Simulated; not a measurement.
## Single-point calculation of Si$_{2}$H$_{6}$

Si$_{2}$H$_{6}$, computed with RHF-MP2, frozen core/def2-QZVPP.

The geometry comes from this level: PBE0-D4/def2-TZVP.

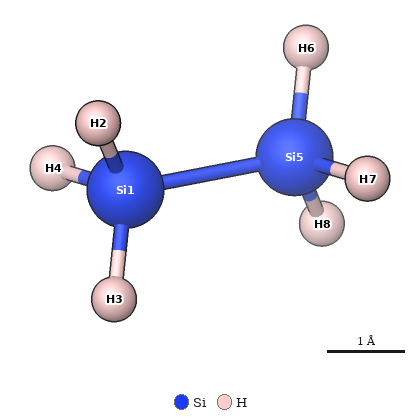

Figure 1. The structure (ball-and-stick view, seen at a tilt; atoms are numbered from 1 in the order of the input). Bond lengths as drawn: H–Si 1.49 Å and Si–Si 2.34 Å.

### Key numbers

- outcome: converged
- total energy: −15827.9792 eV
- mean-field energy: −15820.2546 eV
- SCF solution under orbital rotations: stable
- hardware: 8 threads of Intel Xeon @ 2.50GHz, 180 GiB of memory available, shared host
- wall time: 13 s (CPU time 45 s)
- peak memory: 1 GiB

### Input file
```yaml
crystal:
  periodic: [false, false, false]
  atoms:
    - {symbol: Si, position_ang: [-0.424419, -0.528109, 1.228058]}
    - {symbol: H, position_ang: [0.341332, 0.541520, 1.922904]}
    - {symbol: H, position_ang: [0.520233, -1.334552, 0.409198]}
    - {symbol: H, position_ang: [-1.042034, -1.413195, 2.251985]}
    - {symbol: Si, position_ang: [-2.077262, 0.412346, -0.132884]}
    - {symbol: H, position_ang: [-3.022314, 1.218271, 0.686029]}
    - {symbol: H, position_ang: [-1.459711, 1.297907, -1.156411]}
    - {symbol: H, position_ang: [-2.842568, -0.657252, -0.828219]}
basis:
  gaussian: {orbitals: "def2-QZVPP.json"}
correlation: {method: mp2}
```

Launch command:
```bash
dft run in.yaml --threads 8 --pin off --events-out ev --progress --plain --max-ram 19148MiB
```

### Output
```
Functional definition: HF
  name "HF"
  cite "Fock, Z. Phys. 61, 126 (1930) doi:10.1007/BF01340294"
  parent pbe
  exchange = exact_x
  correlation = 0
1848 factors; integrals over basis functions are off by at most 6.1e-4 eV
mean field evaluation 1: about -15818.9277 eV, gradient 1.4e1 eV
mean field evaluation 2: about -15818.9915 eV, gradient 1.4e1 eV
mean field evaluation 4: about -15820.2538 eV, gradient 5.7e-1 eV
mean field evaluation 8: about -15820.2546 eV, gradient 9.0e-5 eV
mean field -15820.25459887 eV, -581.3836331546 hartree, gradient 2.2e-6 eV, S^2 0.000000; 0 other end points of the search recorded, 0 dependent functions left out
10 core orbitals not correlated: weight in the atoms' cores, before any rotation towards them, 1.000 or more for the frozen orbitals, at most 0.000 for the correlated occupied ones
reference -15820.25459887 eV, -581.3836331546 hartree; 7, 7 occupied and 303, 303 virtual orbitals, 1848 factors
second order -7.72463872 eV of doubles, -0.00000000 eV of singles
Total energy: -15827.97923758 eV, -581.6675083915 hartree
```
